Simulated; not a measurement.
**AlN (P6_3mc): F_N, q = 0**

How does the lattice of AlN (P6_3mc) respond to F_N at charge 0, and which states lie at the filling edge? The model is a cell of 72 host atoms with 1 N taken out and 1 F put in.

Main program and level: unnamed code; plane-wave PAW DFT, r2SCAN; relaxation and single points of a defect supercell.

**1. The starting structure**

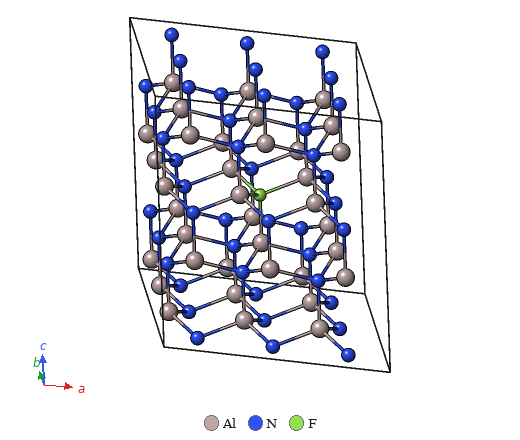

Start, viewed slightly off an axis; aluminium light grey, nitrogen blue, fluorine green. Some periodic images of atoms are drawn too.

The cell holds 72 atoms: 36 Al, 35 N and 1 F. Its edges and angles: a = 9.320 Å, b = 9.320 Å, c = 9.956 Å, α = 90.0°, β = 90.0°, γ = 120.0°. It derives from AlN (space group P6_3mc). Nearest the centre at fractional (0.556, 0.444, 0.440): F35 at 0.00 Å, Al26 at 1.89 Å, Al58 at 1.89 Å, Al34 at 1.89 Å, Al33 at 1.90 Å, N28 at 3.07 Å, N32 at 3.07 Å, N60 at 3.07 Å.

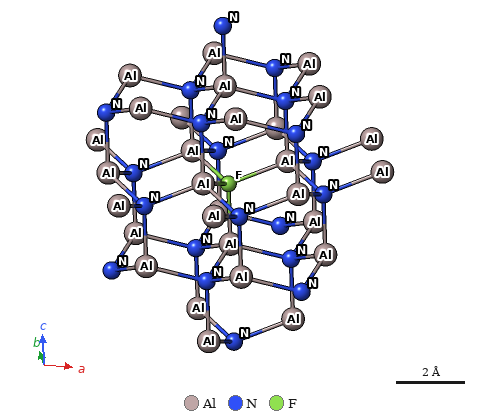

The atoms within 5 Å of the centre.

Coordinates:

```xyz
72
Lattice="9.3196 0.0000 0.0000 -4.6598 8.0710 0.0000 0.0000 0.0000 9.9565" Properties=species:S:1:pos:R:3 pbc="T T T"
Al    1.5533    0.8968    2.4852
Al    0.0000    1.7936    4.9743
N     1.5533    0.8968    4.3848
N     0.0000    1.7936    1.8957
Al    1.5533    0.8968    7.4634
Al    0.0000    1.7936    9.9525
N     1.5533    0.8968    9.3631
N     0.0000    1.7936    6.8739
Al    0.0000    3.5871    2.4852
Al   -1.5533    4.4839    4.9743
N     0.0000    3.5871    4.3848
N    -1.5533    4.4839    1.8957
Al    0.0000    3.5871    7.4634
Al   -1.5533    4.4839    9.9525
N     0.0000    3.5871    9.3631
N    -1.5533    4.4839    6.8739
Al   -1.5533    6.2774    2.4852
Al   -3.1065    7.1742    4.9743
N    -1.5533    6.2774    4.3848
N    -3.1065    7.1742    1.8957
Al   -1.5533    6.2774    7.4634
Al   -3.1065    7.1742    9.9525
N    -1.5533    6.2774    9.3631
N    -3.1065    7.1742    6.8739
Al    4.6598    0.8968    2.4852
Al    3.1065    1.7936    4.9743
N     4.6598    0.8968    4.3848
N     3.1065    1.7936    1.8957
Al    4.6598    0.8968    7.4634
Al    3.1065    1.7936    9.9525
N     4.6598    0.8968    9.3631
N     3.1065    1.7936    6.8739
Al    3.1065    3.5871    2.4852
Al    1.5533    4.4839    4.9743
F     3.1065    3.5871    4.3848
N     1.5533    4.4839    1.8957
Al    3.1065    3.5871    7.4634
Al    1.5533    4.4839    9.9525
N     3.1065    3.5871    9.3631
N     1.5533    4.4839    6.8739
Al    1.5533    6.2774    2.4852
Al    0.0000    7.1742    4.9743
N     1.5533    6.2774    4.3848
N     0.0000    7.1742    1.8957
Al    1.5533    6.2774    7.4634
Al    0.0000    7.1742    9.9525
N     1.5533    6.2774    9.3631
N     0.0000    7.1742    6.8739
Al    7.7663    0.8968    2.4852
Al    6.2130    1.7936    4.9743
N     7.7663    0.8968    4.3848
N     6.2130    1.7936    1.8957
Al    7.7663    0.8968    7.4634
Al    6.2130    1.7936    9.9525
N     7.7663    0.8968    9.3631
N     6.2130    1.7936    6.8739
Al    6.2130    3.5871    2.4852
Al    4.6598    4.4839    4.9743
N     6.2130    3.5871    4.3848
N     4.6598    4.4839    1.8957
Al    6.2130    3.5871    7.4634
Al    4.6598    4.4839    9.9525
N     6.2130    3.5871    9.3631
N     4.6598    4.4839    6.8739
Al    4.6598    6.2774    2.4852
Al    3.1065    7.1742    4.9743
N     4.6598    6.2774    4.3848
N     3.1065    7.1742    1.8957
Al    4.6598    6.2774    7.4634
Al    3.1065    7.1742    9.9525
N     4.6598    6.2774    9.3631
N     3.1065    7.1742    6.8739
```

Known beforehand: the electronic dielectric constant, (4.49, 4.49, 4.72), and the static one, (8.15, 8.15, 9.65), computed on the host (DFPT, PBEsol, on the r2SCAN cell), and a cell off the functional's own equilibrium shifts the ionic part.

The cell's shortest repeat is 9.3 Å.

**2. Relaxation, r2SCAN**

Each atom starts 0.05 Å or so off its site in a random direction: a symmetric start keeps its symmetry, and would miss off-centre moves and Jahn–Teller distortions. Forces are taken at one point at (¼, ¼, ¼).

Contents of q0.relax/input.yaml:

```yaml
crystal:
  lattice:
    - [9.31956554, 9.0e-08, 0.0]
    - [-4.65978284, 8.07098046, 0.0]
    - [0.0, 0.0, 9.95647772]
  atoms:
    - { symbol: Al, position: [0.22222222, 0.11111111, 0.24960167] }
    - { symbol: Al, position: [0.11111111, 0.22222222, 0.49960167] }
    - { symbol: "N", position: [0.22222222, 0.11111111, 0.44039833] }
    - { symbol: "N", position: [0.11111111, 0.22222222, 0.19039833] }
    - { symbol: Al, position: [0.22222222, 0.11111111, 0.74960167] }
    - { symbol: Al, position: [0.11111111, 0.22222222, 0.99960167] }
    - { symbol: "N", position: [0.22222222, 0.11111111, 0.94039833] }
    - { symbol: "N", position: [0.11111111, 0.22222222, 0.69039833] }
    - { symbol: Al, position: [0.22222222, 0.44444444, 0.24960167] }
    - { symbol: Al, position: [0.11111111, 0.55555556, 0.49960167] }
    - { symbol: "N", position: [0.22222222, 0.44444444, 0.44039833] }
    - { symbol: "N", position: [0.11111111, 0.55555556, 0.19039833] }
    - { symbol: Al, position: [0.22222222, 0.44444444, 0.74960167] }
    - { symbol: Al, position: [0.11111111, 0.55555556, 0.99960167] }
    - { symbol: "N", position: [0.22222222, 0.44444444, 0.94039833] }
    - { symbol: "N", position: [0.11111111, 0.55555556, 0.69039833] }
    - { symbol: Al, position: [0.22222222, 0.77777778, 0.24960167] }
    - { symbol: Al, position: [0.11111111, 0.88888889, 0.49960167] }
    - { symbol: "N", position: [0.22222222, 0.77777778, 0.44039833] }
    - { symbol: "N", position: [0.11111111, 0.88888889, 0.19039833] }
    - { symbol: Al, position: [0.22222222, 0.77777778, 0.74960167] }
    - { symbol: Al, position: [0.11111111, 0.88888889, 0.99960167] }
    - { symbol: "N", position: [0.22222222, 0.77777778, 0.94039833] }
    - { symbol: "N", position: [0.11111111, 0.88888889, 0.69039833] }
    - { symbol: Al, position: [0.55555556, 0.11111111, 0.24960167] }
    - { symbol: Al, position: [0.44444444, 0.22222222, 0.49960167] }
    - { symbol: "N", position: [0.55555556, 0.11111111, 0.44039833] }
    - { symbol: "N", position: [0.44444444, 0.22222222, 0.19039833] }
    - { symbol: Al, position: [0.55555556, 0.11111111, 0.74960167] }
    - { symbol: Al, position: [0.44444444, 0.22222222, 0.99960167] }
    - { symbol: "N", position: [0.55555556, 0.11111111, 0.94039833] }
    - { symbol: "N", position: [0.44444444, 0.22222222, 0.69039833] }
    - { symbol: Al, position: [0.55555556, 0.44444444, 0.24960167] }
    - { symbol: Al, position: [0.44444444, 0.55555556, 0.49960167] }
    - { symbol: F, position: [0.55555556, 0.44444444, 0.44039833] }
    - { symbol: "N", position: [0.44444444, 0.55555556, 0.19039833] }
    - { symbol: Al, position: [0.55555556, 0.44444444, 0.74960167] }
    - { symbol: Al, position: [0.44444444, 0.55555556, 0.99960167] }
    - { symbol: "N", position: [0.55555556, 0.44444444, 0.94039833] }
    - { symbol: "N", position: [0.44444444, 0.55555556, 0.69039833] }
    - { symbol: Al, position: [0.55555556, 0.77777778, 0.24960167] }
    - { symbol: Al, position: [0.44444444, 0.88888889, 0.49960167] }
    - { symbol: "N", position: [0.55555556, 0.77777778, 0.44039833] }
    - { symbol: "N", position: [0.44444444, 0.88888889, 0.19039833] }
    - { symbol: Al, position: [0.55555556, 0.77777778, 0.74960167] }
    - { symbol: Al, position: [0.44444444, 0.88888889, 0.99960167] }
    - { symbol: "N", position: [0.55555556, 0.77777778, 0.94039833] }
    - { symbol: "N", position: [0.44444444, 0.88888889, 0.69039833] }
    - { symbol: Al, position: [0.88888889, 0.11111111, 0.24960167] }
    - { symbol: Al, position: [0.77777778, 0.22222222, 0.49960167] }
    - { symbol: "N", position: [0.88888889, 0.11111111, 0.44039833] }
    - { symbol: "N", position: [0.77777778, 0.22222222, 0.19039833] }
    - { symbol: Al, position: [0.88888889, 0.11111111, 0.74960167] }
    - { symbol: Al, position: [0.77777778, 0.22222222, 0.99960167] }
    - { symbol: "N", position: [0.88888889, 0.11111111, 0.94039833] }
    - { symbol: "N", position: [0.77777778, 0.22222222, 0.69039833] }
    - { symbol: Al, position: [0.88888889, 0.44444444, 0.24960167] }
    - { symbol: Al, position: [0.77777778, 0.55555556, 0.49960167] }
    - { symbol: "N", position: [0.88888889, 0.44444444, 0.44039833] }
    - { symbol: "N", position: [0.77777778, 0.55555556, 0.19039833] }
    - { symbol: Al, position: [0.88888889, 0.44444444, 0.74960167] }
    - { symbol: Al, position: [0.77777778, 0.55555556, 0.99960167] }
    - { symbol: "N", position: [0.88888889, 0.44444444, 0.94039833] }
    - { symbol: "N", position: [0.77777778, 0.55555556, 0.69039833] }
    - { symbol: Al, position: [0.88888889, 0.77777778, 0.24960167] }
    - { symbol: Al, position: [0.77777778, 0.88888889, 0.49960167] }
    - { symbol: "N", position: [0.88888889, 0.77777778, 0.44039833] }
    - { symbol: "N", position: [0.77777778, 0.88888889, 0.19039833] }
    - { symbol: Al, position: [0.88888889, 0.77777778, 0.74960167] }
    - { symbol: Al, position: [0.77777778, 0.88888889, 0.99960167] }
    - { symbol: "N", position: [0.88888889, 0.77777778, 0.94039833] }
    - { symbol: "N", position: [0.77777778, 0.88888889, 0.69039833] }
  host:
    repeats: [3, 3, 2]
    atoms:
      - { symbol: Al, position: [0.66666667, 0.33333333, 0.49920333] }
      - { symbol: Al, position: [0.33333333, 0.66666667, 0.99920333] }
      - { symbol: "N", position: [0.66666667, 0.33333333, 0.88079667] }
      - { symbol: "N", position: [0.33333333, 0.66666667, 0.38079667] }
basis:
  ecutwfc: 500
  xc_grid: 2
hamiltonian:
  xc: r2scan
  pseudopotentials: { kind: paw, paw: { folder: soft_1 } }
kpoints:
  mp_grid: { grid: [1, 1, 1], shift: [0.25, 0.25, 0.25] }
scf:
  occupations: { method: fixed }
  max_iter: 80
output:
  forces: true
  charged_corrections:
    epsilon: [4.49, 4.49, 4.72]
    static_epsilon: [8.15, 8.15, 9.65]
    defect_position: [0.555556, 0.444444, 0.440398]
relax:
  f_tol: 0.02
  max_steps: 80
  random_displacement: { amplitude: 0.05, seed: 2814 }
checkpoint:
  write: "../q0.relax.run"
  compress: false
  write_wavefunctions: true
  write_every: 100000
```

Run with:

```sh
dft run input.yaml --threads 4 --pin off --max-ram 7536MiB --backend cpu --events-out ev --progress --plain --runs-dir out
```

Numbers of over 12 decimals in the logs are rounded to 6 here.

The program printed:

```text
[... repeated set-up lines and file paths are left out, and long positions are rounded to six places ...]
Engine: dft, aarch64-unknown-linux-gnu
Pseudopotentials: kind: paw
Pseudopotential: Al, paw, valence charge 3, recommended cutoff 500 eV (meta_gga), soft_1/Al.paw
Pseudopotential: N, paw, valence charge 5, recommended cutoff 500 eV (meta_gga), soft_1/N.paw
Pseudopotential: F, paw, valence charge 7, recommended cutoff 500 eV (meta_gga), soft_1/F.paw
Functional definition: r2SCAN
  parameter k0 = 0.174
  parameter k1 = 0.065
  parameter a1 = 4.9479
  exchange = r2scan_x(k0 = k0, k1 = k1, a1 = a1)
  correlation = r2scan_c
Crystal: 72 atoms, lattice volume = 748.907 Å³
Basis set: ecut = 500 eV, 18913 PW (Γ), exchange–correlation on 144×144×150 points (8 copies of the dense FFT grid, shifted against one another)
Bands: 217, of which v1, the nominal top of the filled ones, is band 145 counted from 1 (144 counted from 0)
Symmetry: 1 space group operations
k-points: 1
Non-local potential: Al, projectors of the file, l = 0: 2, l = 1: 2, l = 2: 1
Non-local potential: N, projectors of the file, l = 0: 2, l = 1: 2, l = 2: 1
Non-local potential: F, projectors of the file, l = 0: 2, l = 1: 2, l = 2: 1
PAW form: soft (Blöchl's): semilocal exchange-correlation on the pseudo side does not see the compensation charge
PAW frozen core: Al, regenerated for the run's functional (the file was generated under x = pbe(κ = 0.804, μ = 0.219515), c = pbe(β = 0.066725))
PAW frozen core: N, regenerated for the run's functional (the file was generated under x = pbe(κ = 0.804, μ = 0.219515), c = pbe(β = 0.066725))
PAW frozen core: F, regenerated for the run's functional (the file was generated under x = pbe(κ = 0.804, μ = 0.219515), c = pbe(β = 0.066725))
PAW one-centre angular grid: Al, 302 points (default); XC on 160 Gauss nodes
PAW one-centre angular grid: N, 302 points (default); XC on 160 Gauss nodes
PAW one-centre angular grid: F, 302 points (default); XC on 160 Gauss nodes
Initial density: superposition of atomic densities (chi_scale 0.1, normalization cell, long waves kept (reshape's long-wave potential 0.51 eV rms))
Initial wavefunctions: pseudopotential atomic-orbital guess
Functional: x = r2scan, c = r2scan; τ floored in thin density (d = 2e-4 eV/Å³)
SCF iter   1: F=—  HF=-33895.269491 eV  |F-HF|=—  |Δ(HF+E_count)|=         —  Δρ=1.52e-1  dr2=2.39e2  dr2_τ=2.09e1  ethr=3.10e-3  ⟨swp⟩=5.0  Hψ=744  notcnv=0  defer=67
preconditioner: auto → Resta (q_TF=auto, 2.329 Å⁻¹)  ε∞=3.3  [insulator: Δε(μ)=0.652 eV  Ē_g=15.309 eV  n_scr=156 (ndim 8)  ℏωp=23.1 eV  f_vac=0.000  ε∞_Penn≈3.3]
SCF iter   2: F=—  HF=-33838.879219 eV  |F-HF|=—  |Δ(HF+E_count)|=    5.64e1  Δρ=5.89e-2  dr2=1.53e1  dr2_τ=5.11e0  ethr=3.10e-3  ⟨swp⟩=6.0  Hψ=654  notcnv=0  defer=67
SCF iter   3: F=—  HF=-33840.957921 eV  |F-HF|=—  |Δ(HF+E_count)|=    2.08e0  Δρ=2.77e-2  dr2=3.97e0  dr2_τ=2.16e-1  ethr=3.10e-3  ⟨swp⟩=2.0  Hψ=376  notcnv=0  defer=67
SCF iter   4: F=—  HF=-33841.270774 eV  |F-HF|=—  |Δ(HF+E_count)|=   3.13e-1  Δρ=8.46e-3  dr2=3.62e-1  dr2_τ=4.71e-2  ethr=1.37e-3  ⟨swp⟩=4.0  Hψ=348  notcnv=0  defer=69
SCF iter   5: F=—  HF=-33841.255243 eV  |F-HF|=—  |Δ(HF+E_count)|=   1.55e-2  Δρ=1.40e-3  dr2=8.79e-3  dr2_τ=9.69e-4  ethr=1.25e-4  ⟨swp⟩=3.0  Hψ=301  notcnv=0  defer=70
SCF iter   6: F=—  HF=-33841.257900 eV  |F-HF|=—  |Δ(HF+E_count)|=   2.66e-3  Δρ=3.95e-4  dr2=1.17e-3  dr2_τ=1.43e-4  ethr=3.03e-6  ⟨swp⟩=4.0  Hψ=366  notcnv=0  defer=70
SCF iter   7: F=—  HF=-33841.257893 eV  |F-HF|=—  |Δ(HF+E_count)|=   7.81e-6  Δρ=1.17e-4  dr2=1.07e-4  dr2_τ=9.89e-6  ethr=4.04e-7  ⟨swp⟩=2.0  Hψ=280  notcnv=0  defer=70
SCF iter   8: F=-33841.257885 eV  HF=-33841.257890 eV  |F-HF|=4.76e-6  |Δ(HF+E_count)|=   2.59e-6  Δρ=3.39e-5  dr2=8.92e-6  dr2_τ=1.13e-6  ethr=3.45e-9  ⟨swp⟩=4.0  Hψ=660  notcnv=0
SCF 1 converged in 8 iterations: F = -33841.257885 eV  dr2 = 8.92e-6
[...]
relax step   8: F+E_penalty+E_count = -33846.14944707 eV  Δ(F+E_penalty+E_count) = -8.341e-2 eV  max|allowed force component| = 5.231e-1 eV/Å  Δτ_max = 0.1884 Å  (6 SCF iters, dr2 threshold 4.52e-5 eV, accepted)
relax step  10: F+E_penalty+E_count = -33845.72846749 eV  Δ(F+E_penalty+E_count) = +5.101e-1 eV  max|allowed force component| = 2.372e0 eV/Å  Δτ_max = 0.1949 Å  (6 SCF iters, dr2 threshold 1.30e-5 eV, rejected (line search))
relax step  12: F+E_penalty+E_count = -33846.28340491 eV  Δ(F+E_penalty+E_count) = -1.670e-2 eV  max|allowed force component| = 1.893e-1 eV/Å  Δτ_max = 0.0863 Å  (5 SCF iters, dr2 threshold 1.87e-5 eV, accepted)
relax step  14: F+E_penalty+E_count = -33846.29121662 eV  Δ(F+E_penalty+E_count) = -1.702e-3 eV  max|allowed force component| = 5.337e-2 eV/Å  Δτ_max = 0.0486 Å  (5 SCF iters, dr2 threshold 5.69e-6 eV, accepted)
relax step  16: F+E_penalty+E_count = -33846.29272856 eV  Δ(F+E_penalty+E_count) = -1.512e-3 eV  max|allowed force component| = 1.102e-2 eV/Å  Δτ_max = 0.0189 Å  (7 SCF iters, accepted)
NSCF: frozen V_eff on 1 k-points
[...]
SCF 17 converged in 2 iterations: F = -33846.292729 eV  dr2 = 5.59e-9
NSCF: frozen V_eff on 1 k-points
[...]
SCF converged after 2 iterations
Free energy (F): -33846.292729 eV
Harris-Foulkes:  -33846.292729 eV  (|F-HF|=4.99e-9)
Internal energy: -33846.292729 eV  (E = F + TS)
E sigma→0 (E₀):  -33846.292729 eV
Fermi energy:    9.175935 eV
--- Per-component energies (eV) ---
  E_band       = 377.500513
  E_kinetic    = 5753.835538
  E_local      = -8107.723827  (includes V_loc(G=0)·N_el)
  E_nonlocal   = 1623.257409
  E_hartree    = 3047.129938
  E_xc         = -3484.847151
  E_vxc        = -4273.848817  (∫ρ·V_xc dr)
  E_paw        = -21857.576955  (= ΣΔE_a)
  E_vpaw       = -941.958281  (= ΣTr[D̂ρ^β])
  E_aug_tail   = 0.000669  (compensation charges beyond the density's cutoff)
  E_vtau       = 229.677807  (kinetic-family band-sum trace: ∫τ·v_τ [+ j·A + Jᵃ·Aᵃ] dr)
  E_ewald      = -10817.138297
  E_core_change = -3.230051  (= ΣΔE_core)
  E_smearing   = -0.000000  (= −TS)
  E_closure    = 0.000000  (closes the sum)
  Σ components = -33846.292729   (vs F -33846.292729, Δ=0.00e0)
--- Forces (eV/Å), atoms counted from 1 ---
  atom   1  Al     0.00329659     0.00138834     0.00003981
  atom   2  Al    -0.00161247     0.00203262     0.00051398
  [... 23 atoms left out ...]
  atom  26  Al     0.00466565     0.00301335    -0.00151535
  [... 1 atom left out ...]
  atom  28  N     -0.00339004    -0.00391526    -0.00336191
  [... 3 atoms left out ...]
  atom  32  N     -0.00216785    -0.00147771    -0.00534338
  atom  33  Al    -0.00057382     0.00165539     0.00293020
  atom  34  Al    -0.00062358    -0.00102127     0.00326334
  atom  35  F      0.00176777     0.00477343     0.01098392
  [... 4 atoms left out ...]
  atom  40  N     -0.00689917     0.00347277     0.00276603
  [... 17 atoms left out ...]
  atom  58  Al     0.00190085    -0.00943107     0.00073055
  [... 1 atom left out ...]
  atom  60  N      0.00604333     0.00588286    -0.01110703
  [... 3 atoms left out ...]
  atom  64  N      0.00484947     0.00235569     0.00106179
  [... 8 atoms left out ...]
  max |Σ_I F_I| component: 6.96e-3 eV/Å
--- Band table (eV) ---
  k-point 0: bands = ["-19.2567", "-8.7342", "-8.4329", "-8.4018", [... 209 left out ...] "17.8111", "17.8602", "17.9513", "18.2047"]
--- Relaxed structure (16 steps of the walk, 14 accepted, 0 SCFs on fresh bases) ---
  F+E_penalty+E_count = -33846.29272856 eV   max|allowed force component| = 1.102e-2 eV/Å
  atoms:
    - { symbol: Al, position: [0.224038, 0.113183, 0.252833] }
    - { symbol: Al, position: [0.111393, 0.220822, 0.500819] }
    [... 23 atoms left out ...]
    - { symbol: Al, position: [0.445017, 0.226542, 0.514544] }
    [... 1 atom left out ...]
    - { symbol: N, position: [0.445998, 0.225114, 0.189651] }
    [... 3 atoms left out ...]
    - { symbol: N, position: [0.438954, 0.211932, 0.704927] }
    - { symbol: Al, position: [0.560416, 0.453194, 0.207540] }
    - { symbol: Al, position: [0.442802, 0.548768, 0.506950] }
    - { symbol: F, position: [0.605843, 0.538145, 0.374559] }
    [... 4 atoms left out ...]
    - { symbol: N, position: [0.442138, 0.556344, 0.697335] }
    [... 17 atoms left out ...]
    - { symbol: Al, position: [0.773673, 0.551685, 0.505488] }
    [... 1 atom left out ...]
    - { symbol: N, position: [0.787175, 0.559175, 0.179795] }
    [... 3 atoms left out ...]
    - { symbol: N, position: [0.779748, 0.556392, 0.696017] }
    [... 8 atoms left out ...]
```

The job ended after 3.2 min (4 threads of Arm Neoverse V1, shared host; peak memory 1.6 GiB; 12 min of CPU time).

Relaxation path:

```tsv
step	energy less that of the first step (eV)	largest force component (eV/Å)
1	0.0000	3.8263
2	-2.1673	2.3988
3	-3.7395	3.2358
4	-4.4642	2.2849
5	-4.7295	0.6142
6	-4.7609	0.8898
7	-4.8081	0.4349
8	-4.8916	0.5231
9	-4.9807	0.2443
10	-4.4706	2.3719
11	-5.0088	0.2927
12	-5.0255	0.1893
13	-5.0316	0.1195
14	-5.0333	0.0534
15	-5.0028	0.2111
16	-5.0348	0.0110
```

Relaxation steps 10, 15 were tried and not accepted.

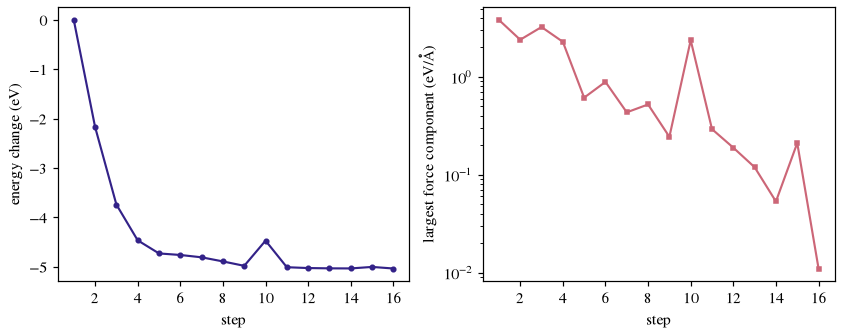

Energy and largest force along the relaxation.

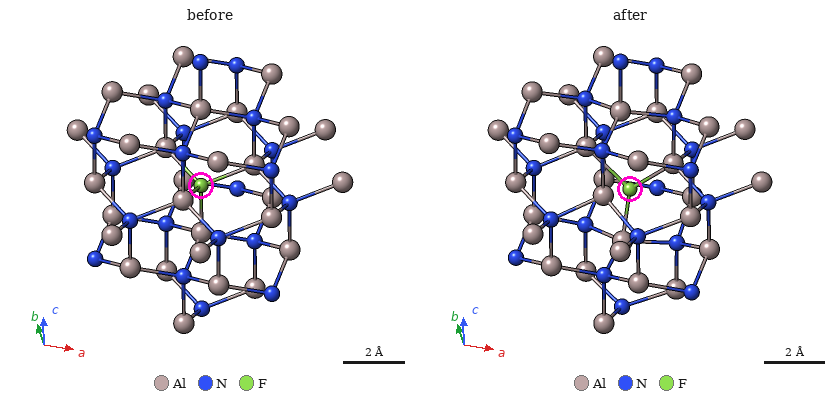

Before and after: the atoms that start within 5 Å of the centre. F35, which moves most, is ringed if it is among them.

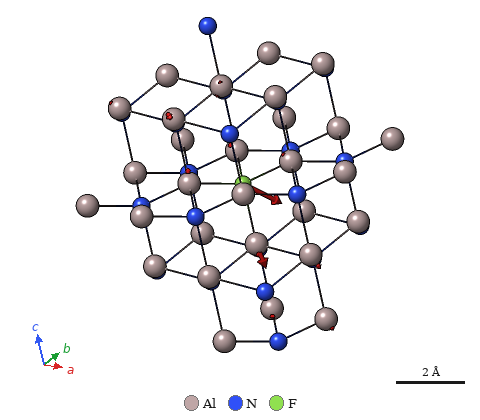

Displacements in the relaxation from the typed sites near the centre, exaggerated, the mean shift taken out; the longest in the cell stands for 1.00 Å.

The atoms that moved most (Å, from the sites as typed, ahead of the random displacement, the mean shift of all atoms taken out):

```tsv
atom	dx	dy	dz	length
F35	0.035	0.750	-0.655	0.997
Al33	0.008	0.064	-0.419	0.424
N32	0.000	-0.089	0.145	0.170
Al26	-0.012	0.028	0.149	0.152
N60	0.074	0.023	-0.105	0.131
N36	-0.059	0.016	-0.096	0.113
Al34	0.019	-0.061	0.073	0.097
Al62	0.044	0.013	-0.081	0.093
```

The largest force component ends at 0.0110 eV/Å, within the tolerance of 0.02 eV/Å. The energy fell by 5.03 eV, counted from the randomly displaced start.

Neighbours of F35 at the end:

```tsv
atom	distance (Å)
Al33	1.799
Al58	1.991
Al34	2.051
N60	2.515
N36	2.542
N67	2.556
N43	2.584
Al65	2.751
Al41	2.784
```

(Part 1 of 2 ends here.)

[Logs are printed without paths, hosts, clocks, repeated set-up lines and the standing remarks that a program may print on its own settings, such as how far it seeks lower states.]

[Hosts, paths, dates, database ids (printed as entryN), source tags and the programs' standing remarks are cut or masked in the printed files.]

[A defect's name tells the site on which it was built; relaxed atoms can leave that site.]

[For some hosts the program warned that the k-mesh of the response run may be too coarse for force constants and the static dielectric constant; such warnings are not shown here.]
